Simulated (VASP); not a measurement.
# SrCrF₄: which moments are parallel?

SrCrF₄, tetragonal, space group I4/mcm (No. 140). Collinear spins, PBEsol+U in VASP. Red arrows stand for moments up, blue ones for moments down; the arrows' direction in space is only a way to draw them. Other atoms are drawn small. Thin lines mark a cell that repeats in the calculation.

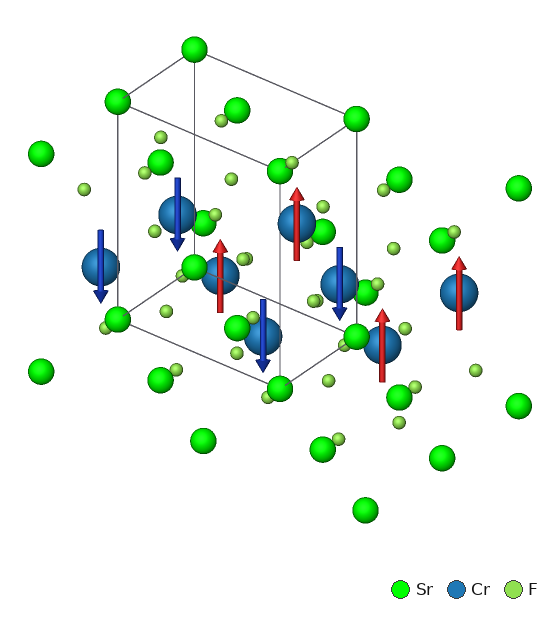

The Cr atoms carry 4.06 μB each, as VASP attributes them to the atoms. Counted once each, as many moments point up as down, so the order is antiferromagnetic; the picture shows some atoms more than once. Seen from any one Cr atom, all four Cr at 4.01 Å are antiparallel; both Cr at 5.46 Å are antiparallel; all four Cr at 5.67 Å are parallel. Whether this order is the lowest in energy takes runs of other orders to tell.

Run time: 2.3 min on 2 MPI ranks of AMD EPYC 7R43 (Zen 3), shared host (VASP, SCF, PBEsol+U, spin-polarised, SrCrF4, 12 atoms, k-mesh 4×4×4, cutoff 480 eV).
